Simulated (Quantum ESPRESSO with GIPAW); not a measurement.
# Reading a static ¹⁹F powder pattern: LaF₃

Fluocerite-(La) (LaF₃) in the trigonal space group P3̄c1. GIPAW with PBEsol, as programmed for Quantum ESPRESSO, gave the shielding tensors, after the atoms had been relaxed in the given cell. The plot shows what one of the F sites, F(3), would give in a powder that doesn't spin, from the shielding tensor alone; couplings to other nuclei are left out, and 2.8 ppm of broadening is added. No reference line is used, so all values count from the isotropic shift.

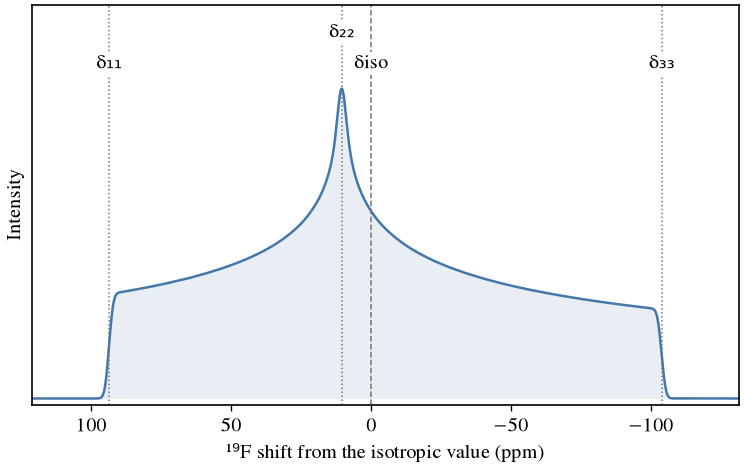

## Read from the plot

1. At which shifts do the tensor's principal values lie?
2. Where would the line stand under fast magic-angle spinning?
3. How large is the span?

## Answers

1. 93.5, 10.4 and −103.9 ppm: the two ends and the peak between them.
2. At zero, their mean.
3. 197.4 ppm.

F(3) has four La at 2.46 to 3.06 Å.

Unless a measurement is named, the values are calculated.

Wall times in the study that this comes from, which may hold more runs than are used here (PBEsol, LaF3, 24 atoms, k-mesh 3×3×2, cutoff 85 Ry), all on 8 MPI ranks of Arm Neoverse V2, shared host:

| program | run | wall time |
| --- | --- | --- |
| Quantum ESPRESSO's pw.x | SCF | 3.4 min |
| Quantum ESPRESSO's gipaw.x | NMR shieldings | 35 min |

Each time is that of one step. Some steps read the files of earlier runs, which need not all be listed here.

[This study's Quantum ESPRESSO runs used a patched development version (8.0dev).]
